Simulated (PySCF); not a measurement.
**RbBr under other conditions**

One physical setting of the base script is moved in each run, with the edits that it forces.

Computed with PySCF 2.14.0. Level: each script names its method and basis.

## (1) The system as given

RbBr: 2 atoms, charge 0, spin multiplicity 1.

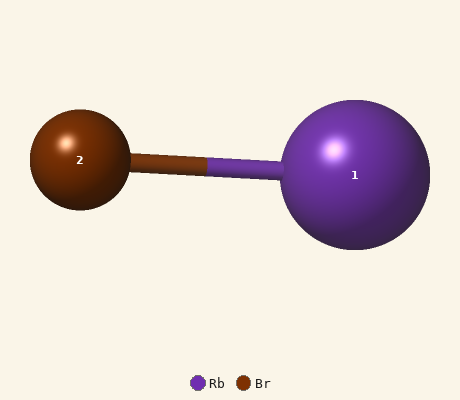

As it starts; rubidium purple, bromine brown; atoms are numbered from 1 in the order of the file.

## (2) The base run

Input file input.py:

```python
from pyscf import gto, dft

mol = gto.M(
    atom='Rb 0 0 0; Br 0 0 2.953',
    basis='sbkjc',
    ecp={'Rb': 'sbkjc', 'Br': 'sbkjc'},
    charge=0,
    spin=0,
    verbose=4,
)
mf = dft.UKS(mol, xc='camb3lyp')
mf.kernel()
mf.dip_moment()
print('orbital energies (hartree):', [e[max(0, n-3):n+3].round(4) for e, n in zip(mf.mo_energy, mol.nelec)])
```

Command:

```
$ OMP_NUM_THREADS=1 python input.py
```

The log of this run is left out.

In short: E(SCF) = -13.601714 Eh, 7 cycles, μ = 13.39 D.

The bond length is a typed value, not an optimised one.

## (3) Electric field 0.001 a.u.

Variant 1 changes electric field: none → 0.001 a.u.

Changes to input.py since step 2:

```diff
@@ -11,2 +11,7 @@
 mf = dft.UKS(mol, xc='camb3lyp')
+field = 0.001  # electric field along z, atomic units
+h = mf.get_hcore() + field*mol.intor('int1e_r')[2]
+mf.get_hcore = lambda *args: h
+e_nuc = mol.energy_nuc() - field*mol.atom_charges() @ mol.atom_coords()[:, 2]
+mf.energy_nuc = lambda *args: e_nuc
 mf.kernel()
```

Command:

```
$ OMP_NUM_THREADS=1 python input.py
```

Output:

```text
PySCF version 2.14.0

[INPUT] verbose = 4
[INPUT] num. atoms = 2
[INPUT] num. electrons = 8
[INPUT] charge = 0
[INPUT] spin (= nelec alpha-beta = 2S) = 0
[INPUT] symmetry False subgroup None
[INPUT] Mole.unit = angstrom
[INPUT] Symbol           X                Y                Z      unit          X                Y                Z       unit  Magmom
[INPUT]  1 Rb     0.000000000000   0.000000000000   0.000000000000 AA    0.000000000000   0.000000000000   0.000000000000 Bohr   0.0
[INPUT]  2 Br     0.000000000000   0.000000000000   2.953000000000 AA    0.000000000000   0.000000000000   5.580361245841 Bohr   0.0

nuclear repulsion = 1.25439907769726
number of shells = 8
number of NR pGTOs = 36
number of NR cGTOs = 16
basis = sbkjc
ecp = {'Rb': 'sbkjc', 'Br': 'sbkjc'}

******** <class 'pyscf.dft.uks.UKS'> ********
method = UKS
initial guess = minao
damping factor = 0
level_shift factor = 0
DIIS = <class 'pyscf.scf.diis.CDIIS'>
diis_start_cycle = 1
diis_space = 8
diis_damp = 0
SCF conv_tol = 1e-09
SCF conv_tol_grad = None
SCF max_cycles = 50
direct_scf = True
direct_scf_tol = 1e-13
number electrons alpha = 4  beta = 4
XC library pyscf.dft.libxc version 7.0.0
    S. Lehtola, C. Steigemann, M. J.T. Oliveira, and M. A.L. Marques.,  SoftwareX 7, 1–5 (2018)
XC functionals = camb3lyp
    T. Yanai, D. P. Tew, and N. C. Handy.,  Chem. Phys. Lett. 393, 51 (2004)
radial grids:
    Treutler-Ahlrichs [JCP 102, 346 (1995); DOI:10.1063/1.469408] (M4) radial grids

becke partition: Becke, JCP 88, 2547 (1988); DOI:10.1063/1.454033
pruning grids: <function nwchem_prune>
grids dens level: 3
symmetrized grids: False
atomic radii adjust function: <function treutler_atomic_radii_adjust>
small_rho_cutoff = 0
Set gradient conv threshold to 3.16228e-05
tot grids = 42336
init E= -13.1713977486395
[... the frontier-level lines of each cycle are left out ...]
cycle= 1 E= -13.594568247288  delta_E= -0.423  |g|= 0.033  |ddm|= 1.46
cycle= 2 E= -13.596183332885  delta_E= -0.00162  |g|= 0.017  |ddm|= 0.109
cycle= 3 E= -13.5964491560998  delta_E= -0.000266  |g|= 0.00174  |ddm|= 0.0356
cycle= 4 E= -13.5964626587883  delta_E= -1.35e-05  |g|= 0.000382  |ddm|= 0.00884
cycle= 5 E= -13.5964632399871  delta_E= -5.81e-07  |g|= 3.83e-05  |ddm|= 0.00208
cycle= 6 E= -13.5964632458673  delta_E= -5.88e-09  |g|= 4.19e-06  |ddm|= 0.000185
cycle= 7 E= -13.5964632459612  delta_E= -9.38e-11  |g|= 5.9e-07  |ddm|= 2.8e-05
Extra cycle  E= -13.5964632459621  delta_E= -9.2e-13  |g|= 3.32e-07  |ddm|= 2.46e-06
converged SCF energy = -13.5964632459621  <S^2> = -5.3290705e-15  2S+1 = 1
Dipole moment(X, Y, Z, Debye):  0.00000,  0.00000, -13.30470
orbital energies (hartree): [array([-0.2416, -0.2325, -0.2325, -0.037 ,  0.0095,  0.0095]), array([-0.2416, -0.2325, -0.2325, -0.037 ,  0.0095,  0.0095])]
```

Run time: 1.2 s. Hardware: 1 thread of Arm Neoverse V2, shared host.

This run: E(SCF) = -13.596463 Eh (+0.1429 eV), 7 cycles, μ = 13.30 D.

## (4) Bond 2.362 Å

Variant 2 changes bond length: 2.953 Å → 2.362 Å.

Changes to input.py since step 2:

```diff
@@ -3,3 +3,3 @@
 mol = gto.M(
-    atom='Rb 0 0 0; Br 0 0 2.953',
+    atom='Rb 0 0 0; Br 0 0 2.362',
     basis='sbkjc',
```

Command:

```
$ OMP_NUM_THREADS=1 python input.py
```

Output:

```text
PySCF version 2.14.0

[INPUT] verbose = 4
[INPUT] num. atoms = 2
[INPUT] num. electrons = 8
[INPUT] charge = 0
[INPUT] spin (= nelec alpha-beta = 2S) = 0
[INPUT] symmetry False subgroup None
[INPUT] Mole.unit = angstrom
[INPUT] Symbol           X                Y                Z      unit          X                Y                Z       unit  Magmom
[INPUT]  1 Rb     0.000000000000   0.000000000000   0.000000000000 AA    0.000000000000   0.000000000000   0.000000000000 Bohr   0.0
[INPUT]  2 Br     0.000000000000   0.000000000000   2.362000000000 AA    0.000000000000   0.000000000000   4.463533106223 Bohr   0.0

nuclear repulsion = 1.56826438460627
number of shells = 8
number of NR pGTOs = 36
number of NR cGTOs = 16
basis = sbkjc
ecp = {'Rb': 'sbkjc', 'Br': 'sbkjc'}

******** <class 'pyscf.dft.uks.UKS'> ********
method = UKS
initial guess = minao
damping factor = 0
level_shift factor = 0
DIIS = <class 'pyscf.scf.diis.CDIIS'>
diis_start_cycle = 1
diis_space = 8
diis_damp = 0
SCF conv_tol = 1e-09
SCF conv_tol_grad = None
SCF max_cycles = 50
direct_scf = True
direct_scf_tol = 1e-13
number electrons alpha = 4  beta = 4
XC library pyscf.dft.libxc version 7.0.0
    S. Lehtola, C. Steigemann, M. J.T. Oliveira, and M. A.L. Marques.,  SoftwareX 7, 1–5 (2018)
XC functionals = camb3lyp
    T. Yanai, D. P. Tew, and N. C. Handy.,  Chem. Phys. Lett. 393, 51 (2004)
radial grids:
    Treutler-Ahlrichs [JCP 102, 346 (1995); DOI:10.1063/1.469408] (M4) radial grids

becke partition: Becke, JCP 88, 2547 (1988); DOI:10.1063/1.454033
pruning grids: <function nwchem_prune>
grids dens level: 3
symmetrized grids: False
atomic radii adjust function: <function treutler_atomic_radii_adjust>
small_rho_cutoff = 0
Set gradient conv threshold to 3.16228e-05
tot grids = 42336
init E= -13.1658029992132
[... the frontier-level lines of each cycle are left out ...]
cycle= 1 E= -13.5586125711072  delta_E= -0.393  |g|= 0.0485  |ddm|= 1.42
cycle= 2 E= -13.5614247043093  delta_E= -0.00281  |g|= 0.0253  |ddm|= 0.173
cycle= 3 E= -13.5620038746231  delta_E= -0.000579  |g|= 0.00183  |ddm|= 0.0568
cycle= 4 E= -13.5620151838588  delta_E= -1.13e-05  |g|= 0.000331  |ddm|= 0.00911
cycle= 5 E= -13.562015621816  delta_E= -4.38e-07  |g|= 4.46e-05  |ddm|= 0.00215
cycle= 6 E= -13.5620156311817  delta_E= -9.37e-09  |g|= 5.65e-06  |ddm|= 0.000309
cycle= 7 E= -13.5620156313717  delta_E= -1.9e-10  |g|= 7.13e-07  |ddm|= 4.3e-05
Extra cycle  E= -13.5620156313724  delta_E= -7.21e-13  |g|= 3.81e-07  |ddm|= 2.45e-06
converged SCF energy = -13.5620156313724  <S^2> = -6.2172489e-15  2S+1 = 1
Dipole moment(X, Y, Z, Debye): -0.00000,  0.00000, -11.08415
orbital energies (hartree): [array([-0.2585, -0.2585, -0.2401, -0.0266,  0.0138,  0.0138]), array([-0.2585, -0.2585, -0.2401, -0.0266,  0.0138,  0.0138])]
```

Wall time 1.2 s (1 thread of Arm Neoverse V2, shared host).

This run: E(SCF) = -13.562016 Eh (+1.0802 eV), 7 cycles, μ = 11.08 D.

## (5) Bond 3.307 Å

Variant 3 changes bond length: 2.953 Å → 3.307 Å.

Changes to input.py since step 2:

```diff
@@ -3,3 +3,3 @@
 mol = gto.M(
-    atom='Rb 0 0 0; Br 0 0 2.953',
+    atom='Rb 0 0 0; Br 0 0 3.307',
     basis='sbkjc',
```

Command:

```
$ OMP_NUM_THREADS=1 python input.py
```

Output:

```text
PySCF version 2.14.0

[INPUT] verbose = 4
[INPUT] num. atoms = 2
[INPUT] num. electrons = 8
[INPUT] charge = 0
[INPUT] spin (= nelec alpha-beta = 2S) = 0
[INPUT] symmetry False subgroup None
[INPUT] Mole.unit = angstrom
[INPUT] Symbol           X                Y                Z      unit          X                Y                Z       unit  Magmom
[INPUT]  1 Rb     0.000000000000   0.000000000000   0.000000000000 AA    0.000000000000   0.000000000000   0.000000000000 Bohr   0.0
[INPUT]  2 Br     0.000000000000   0.000000000000   3.307000000000 AA    0.000000000000   0.000000000000   6.249324293937 Bohr   0.0

nuclear repulsion = 1.12012109961899
number of shells = 8
number of NR pGTOs = 36
number of NR cGTOs = 16
basis = sbkjc
ecp = {'Rb': 'sbkjc', 'Br': 'sbkjc'}

******** <class 'pyscf.dft.uks.UKS'> ********
method = UKS
initial guess = minao
damping factor = 0
level_shift factor = 0
DIIS = <class 'pyscf.scf.diis.CDIIS'>
diis_start_cycle = 1
diis_space = 8
diis_damp = 0
SCF conv_tol = 1e-09
SCF conv_tol_grad = None
SCF max_cycles = 50
direct_scf = True
direct_scf_tol = 1e-13
number electrons alpha = 4  beta = 4
XC library pyscf.dft.libxc version 7.0.0
    S. Lehtola, C. Steigemann, M. J.T. Oliveira, and M. A.L. Marques.,  SoftwareX 7, 1–5 (2018)
XC functionals = camb3lyp
    T. Yanai, D. P. Tew, and N. C. Handy.,  Chem. Phys. Lett. 393, 51 (2004)
radial grids:
    Treutler-Ahlrichs [JCP 102, 346 (1995); DOI:10.1063/1.469408] (M4) radial grids

becke partition: Becke, JCP 88, 2547 (1988); DOI:10.1063/1.454033
pruning grids: <function nwchem_prune>
grids dens level: 3
symmetrized grids: False
atomic radii adjust function: <function treutler_atomic_radii_adjust>
small_rho_cutoff = 0
Set gradient conv threshold to 3.16228e-05
tot grids = 42336
init E= -13.1560309808649
[... the frontier-level lines of each cycle are left out ...]
cycle= 1 E= -13.5919545311109  delta_E= -0.436  |g|= 0.0332  |ddm|= 1.47
cycle= 2 E= -13.5936753422669  delta_E= -0.00172  |g|= 0.018  |ddm|= 0.119
cycle= 3 E= -13.5939736761015  delta_E= -0.000298  |g|= 0.00178  |ddm|= 0.0366
cycle= 4 E= -13.5939886849792  delta_E= -1.5e-05  |g|= 0.000369  |ddm|= 0.0109
cycle= 5 E= -13.5939891395022  delta_E= -4.55e-07  |g|= 2.56e-05  |ddm|= 0.00189
cycle= 6 E= -13.5939891418696  delta_E= -2.37e-09  |g|= 3.02e-06  |ddm|= 0.000123
cycle= 7 E= -13.5939891419171  delta_E= -4.74e-11  |g|= 7.09e-07  |ddm|= 1.93e-05
Extra cycle  E= -13.5939891419182  delta_E= -1.13e-12  |g|= 3.85e-07  |ddm|= 3.08e-06
converged SCF energy = -13.5939891419182  <S^2> = -2.6645353e-15  2S+1 = 1
Dipole moment(X, Y, Z, Debye):  0.00000, -0.00000, -14.84404
orbital energies (hartree): [array([-0.2374, -0.2266, -0.2266, -0.0381,  0.0068,  0.0068]), array([-0.2374, -0.2266, -0.2266, -0.0381,  0.0068,  0.0068])]
```

Run time: 1.2 s. Hardware: 1 thread of Arm Neoverse V2, shared host.

Outcome: E(SCF) = -13.593989 Eh (+0.2102 eV), 7 cycles, μ = 14.84 D.

## (6) Quintet

Variant 4 changes spin (2S): 0 → 4.

Changes to input.py since step 2:

```diff
@@ -7,3 +7,3 @@
     charge=0,
-    spin=0,
+    spin=4,
     verbose=4,
```

Command:

```
$ OMP_NUM_THREADS=1 python input.py
```

Output:

```text
PySCF version 2.14.0

[INPUT] verbose = 4
[INPUT] num. atoms = 2
[INPUT] num. electrons = 8
[INPUT] charge = 0
[INPUT] spin (= nelec alpha-beta = 2S) = 4
[INPUT] symmetry False subgroup None
[INPUT] Mole.unit = angstrom
[INPUT] Symbol           X                Y                Z      unit          X                Y                Z       unit  Magmom
[INPUT]  1 Rb     0.000000000000   0.000000000000   0.000000000000 AA    0.000000000000   0.000000000000   0.000000000000 Bohr   0.0
[INPUT]  2 Br     0.000000000000   0.000000000000   2.953000000000 AA    0.000000000000   0.000000000000   5.580361245841 Bohr   0.0

nuclear repulsion = 1.25439907769726
number of shells = 8
number of NR pGTOs = 36
number of NR cGTOs = 16
basis = sbkjc
ecp = {'Rb': 'sbkjc', 'Br': 'sbkjc'}

******** <class 'pyscf.dft.uks.UKS'> ********
method = UKS
initial guess = minao
damping factor = 0
level_shift factor = 0
DIIS = <class 'pyscf.scf.diis.CDIIS'>
diis_start_cycle = 1
diis_space = 8
diis_damp = 0
SCF conv_tol = 1e-09
SCF conv_tol_grad = None
SCF max_cycles = 50
direct_scf = True
direct_scf_tol = 1e-13
number electrons alpha = 6  beta = 2
XC library pyscf.dft.libxc version 7.0.0
    S. Lehtola, C. Steigemann, M. J.T. Oliveira, and M. A.L. Marques.,  SoftwareX 7, 1–5 (2018)
XC functionals = camb3lyp
    T. Yanai, D. P. Tew, and N. C. Handy.,  Chem. Phys. Lett. 393, 51 (2004)
radial grids:
    Treutler-Ahlrichs [JCP 102, 346 (1995); DOI:10.1063/1.469408] (M4) radial grids

becke partition: Becke, JCP 88, 2547 (1988); DOI:10.1063/1.454033
pruning grids: <function nwchem_prune>
grids dens level: 3
symmetrized grids: False
atomic radii adjust function: <function treutler_atomic_radii_adjust>
small_rho_cutoff = 0
Set gradient conv threshold to 3.16228e-05
tot grids = 42336
init E= -13.1713977486395

[... the frontier-level lines of each cycle are left out ...]

cycle= 1 E= -12.9646653867789  delta_E= 0.207  |g|= 0.334  |ddm|= 2.07

cycle= 2 E= -13.0983007872386  delta_E= -0.134  |g|= 0.0504  |ddm|=  1.2

cycle= 3 E= -13.1031350753633  delta_E= -0.00483  |g|= 0.0113  |ddm|= 0.275

cycle= 4 E= -13.1042707326857  delta_E= -0.00114  |g|= 0.00343  |ddm|= 0.168

cycle= 5 E= -13.1044063773513  delta_E= -0.000136  |g|= 0.000334  |ddm|= 0.0724

cycle= 6 E= -13.1044071701301  delta_E= -7.93e-07  |g|= 3.49e-05  |ddm|= 0.0043

cycle= 7 E= -13.1044071807203  delta_E= -1.06e-08  |g|= 7.36e-06  |ddm|= 0.000583

cycle= 8 E= -13.10440718137  delta_E= -6.5e-10  |g|= 2.13e-06  |ddm|= 0.000173

Extra cycle  E= -13.1044071814604  delta_E= -9.04e-11  |g|= 1.84e-06  |ddm|= 2.59e-05
converged SCF energy = -13.1044071814604  <S^2> = 6.0004727  2S+1 = 5.0001891
Dipole moment(X, Y, Z, Debye):  0.00000, -0.00000,  8.10713
orbital energies (hartree): [array([-0.6334, -0.1519, -0.088 , -0.0142, -0.0082,  0.0551]), array([-1.0664, -0.5954, -0.3832, -0.3799, -0.0411])]
```

It took 1.3 s on 1 thread of Arm Neoverse V2, shared host.

Outcome: E(SCF) = -13.104407 Eh (+13.5324 eV), 8 cycles, ⟨S²⟩ = 6.000, μ = 8.11 D (reversed against the base).

This is not the lowest spin state: the same input with spin=0 ends 13.53 eV lower.

## (7) Bond 3.16 Å

Variant 5 changes bond length: 2.953 Å → 3.16 Å.

Changes to input.py since step 2:

```diff
@@ -3,3 +3,3 @@
 mol = gto.M(
-    atom='Rb 0 0 0; Br 0 0 2.953',
+    atom='Rb 0 0 0; Br 0 0 3.16',
     basis='sbkjc',
```

Command:

```
$ OMP_NUM_THREADS=1 python input.py
```

Output:

```text
PySCF version 2.14.0

[INPUT] verbose = 4
[INPUT] num. atoms = 2
[INPUT] num. electrons = 8
[INPUT] charge = 0
[INPUT] spin (= nelec alpha-beta = 2S) = 0
[INPUT] symmetry False subgroup None
[INPUT] Mole.unit = angstrom
[INPUT] Symbol           X                Y                Z      unit          X                Y                Z       unit  Magmom
[INPUT]  1 Rb     0.000000000000   0.000000000000   0.000000000000 AA    0.000000000000   0.000000000000   0.000000000000 Bohr   0.0
[INPUT]  2 Br     0.000000000000   0.000000000000   3.160000000000 AA    0.000000000000   0.000000000000   5.971534553626 Bohr   0.0

nuclear repulsion = 1.17222799887342
number of shells = 8
number of NR pGTOs = 36
number of NR cGTOs = 16
basis = sbkjc
ecp = {'Rb': 'sbkjc', 'Br': 'sbkjc'}

******** <class 'pyscf.dft.uks.UKS'> ********
method = UKS
initial guess = minao
damping factor = 0
level_shift factor = 0
DIIS = <class 'pyscf.scf.diis.CDIIS'>
diis_start_cycle = 1
diis_space = 8
diis_damp = 0
SCF conv_tol = 1e-09
SCF conv_tol_grad = None
SCF max_cycles = 50
direct_scf = True
direct_scf_tol = 1e-13
number electrons alpha = 4  beta = 4
XC library pyscf.dft.libxc version 7.0.0
    S. Lehtola, C. Steigemann, M. J.T. Oliveira, and M. A.L. Marques.,  SoftwareX 7, 1–5 (2018)
XC functionals = camb3lyp
    T. Yanai, D. P. Tew, and N. C. Handy.,  Chem. Phys. Lett. 393, 51 (2004)
radial grids:
    Treutler-Ahlrichs [JCP 102, 346 (1995); DOI:10.1063/1.469408] (M4) radial grids

becke partition: Becke, JCP 88, 2547 (1988); DOI:10.1063/1.454033
pruning grids: <function nwchem_prune>
grids dens level: 3
symmetrized grids: False
atomic radii adjust function: <function treutler_atomic_radii_adjust>
small_rho_cutoff = 0
Set gradient conv threshold to 3.16228e-05
tot grids = 42336
init E= -13.1621173232471
[... the frontier-level lines of each cycle are left out ...]
cycle= 1 E= -13.5961609774351  delta_E= -0.434  |g|= 0.0326  |ddm|= 1.47
cycle= 2 E= -13.5977795272657  delta_E= -0.00162  |g|= 0.0171  |ddm|= 0.111
cycle= 3 E= -13.5980494458871  delta_E= -0.00027  |g|= 0.00172  |ddm|= 0.0354
cycle= 4 E= -13.5980630515178  delta_E= -1.36e-05  |g|= 0.000362  |ddm|= 0.00971
cycle= 5 E= -13.5980635333215  delta_E= -4.82e-07  |g|= 2.99e-05  |ddm|= 0.00193
cycle= 6 E= -13.598063536671  delta_E= -3.35e-09  |g|= 3.47e-06  |ddm|= 0.00014
cycle= 7 E= -13.5980635367354  delta_E= -6.44e-11  |g|= 6.24e-07  |ddm|= 2.25e-05
Extra cycle  E= -13.5980635367364  delta_E= -9.22e-13  |g|= 3.41e-07  |ddm|= 2.66e-06
converged SCF energy = -13.5980635367364  <S^2> = -1.7763568e-15  2S+1 = 1
Dipole moment(X, Y, Z, Debye): -0.00000,  0.00000, -14.23678
orbital energies (hartree): [array([-0.2417, -0.231 , -0.231 , -0.0364,  0.0081,  0.0081]), array([-0.2417, -0.231 , -0.231 , -0.0364,  0.0081,  0.0081])]
```

It took 1.2 s on 1 thread of Arm Neoverse V2, shared host.

Outcome: E(SCF) = -13.598064 Eh (+0.0993 eV), 7 cycles, μ = 14.24 D.

## (8) Comparison

```tsv
run	E(SCF) (hartree)	from base (eV)	cycles	gap, α spin (eV)	dipole (D)
base	-13.601714	0	7	5.54	13.39
electric field 0.001 a.u.	-13.596463	+0.1429	7	5.32	13.30
bond 2.362 Å	-13.562016	+1.0802	7	5.81	11.08
bond 3.307 Å	-13.593989	+0.2102	7	5.13	14.84
quintet	-13.104407	+13.5324	8	2.01	8.11
bond 3.16 Å	-13.598064	+0.0993	7	5.30	14.24
```

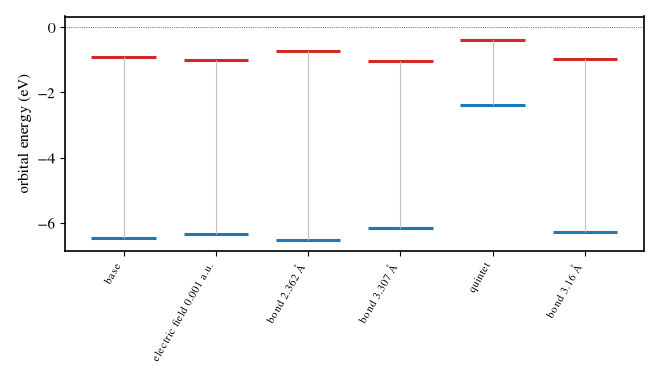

Highest filled (blue) and lowest empty (red) level of each run. Open-shell runs show the α spin alone.

**Reading.** Of the runs whose energies can be compared, “quintet” moves the SCF energy most (+13.532 eV). The quintet solution found lies 13.53 eV above the base singlet at this geometry and level.
